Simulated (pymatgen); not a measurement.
# Simulated neutron powder pattern of Ta₃CrS₆

Ta₃CrS₆ is hexagonal, space group P6₃22 (No. 182). This is a computed pattern, not a measured one: kinematic neutron intensities for neutrons of 2.52 Å from 0° to 90°, with the atoms at rest, nuclear scattering alone. Lines under 0.5 % of the strongest are left out.

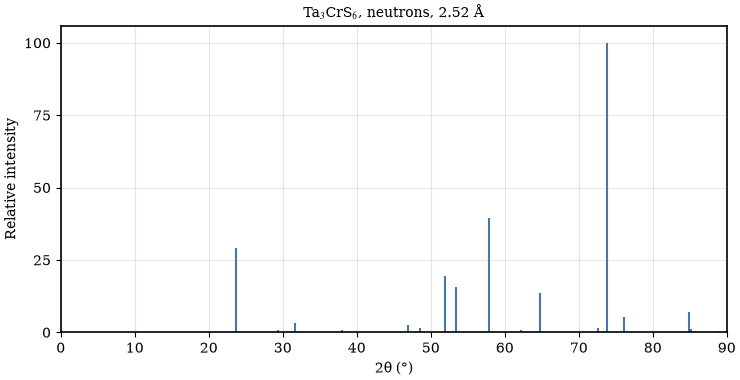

**What d belongs to the highest line, at 2θ = 73.81°?** d = λ / (2 sin θ) = 2.5200 / (2 × sin 36.905°) = 2.098 Å; the planes are (114).

**Where would the line at 23.71° stand with neutrons of 1.15 Å?** The spacing stays at 6.133 Å, so sin θ = 1.15 / (2 × 6.133) = 0.0938 and 2θ = 10.8°.

**(110) stands at 51.94° and (002) at 23.71°. What are a and c of this hexagonal cell?** (110) gives a = d√(4(h² + hk + k²)/3) = 2.877 × 2.000 = 5.75 Å; (002) gives c = 2d = 2 × 6.133 = 12.27 Å.

Cost of the run (pymatgen, neutron powder pattern, Ta3CrS6): 1.2 s of wall time on 1 thread of Arm Neoverse V2, shared host.
